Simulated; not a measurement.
# Electron bands of Li₂NH

Li₂NH in the trigonal space group R3m, with a = 3.498 Å and c = 8.757 Å. The bands below were computed with PBEsol (a plane-wave cutoff of 420 eV and 9 × 9 × 9 k-points). Dots are the computed points. Zero is the top of the valence band.

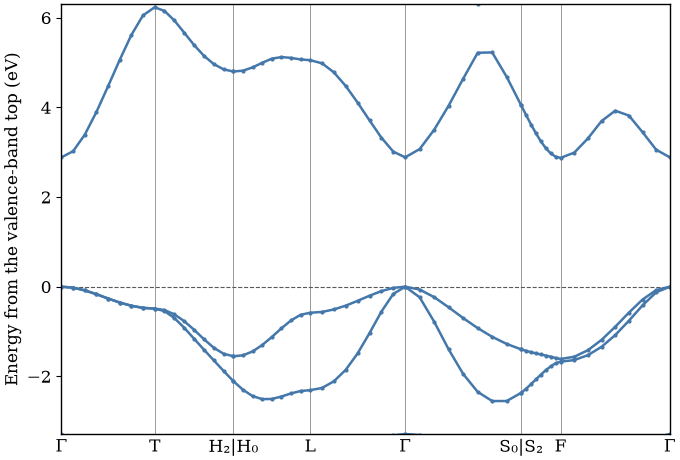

On the lines shown, the highest filled state is at Γ, the lowest empty one at F. The gap between them is 2.87 eV and indirect; the smallest vertical gap is 2.89 eV, at Γ. Another minimum, at Γ, lies only 12 meV higher. The uppermost set of filled bands, two in number, spans 2.6 eV on these lines. Gaps from PBEsol tend to fall short of measured ones, often by a third or more. The structure is taken as given: this run doesn't tell whether it is the form that the compound takes at room conditions.

| point | highest filled (eV) | lowest empty (eV) | difference (eV) |
| --- | --- | --- | --- |
| Γ | 0.00 | 2.89 | 2.89 |
| T | −0.49 | 6.23 | 6.72 |
| H₂ | −1.55 | 4.80 | 6.35 |
| H₀ | −1.55 | 4.80 | 6.35 |
| L | −0.58 | 5.05 | 5.63 |
| S₀ | −1.40 | 4.04 | 5.44 |
| S₂ | −1.40 | 4.04 | 5.44 |
| F | −1.61 | 2.87 | 4.49 |

Wall times of the underlying runs (PBEsol+D3(BJ), Li2HN, 4 atoms, k-mesh 9×9×9, cutoff 420 eV), all on 2 threads of Arm Neoverse V2, shared host:

| run | dense mesh | wall time |
| --- | --- | --- |
| cell relaxation | – | 8.6 s |
| SCF, dense-mesh levels and bands, from a saved state | 12×12×12 | 4.6 s |
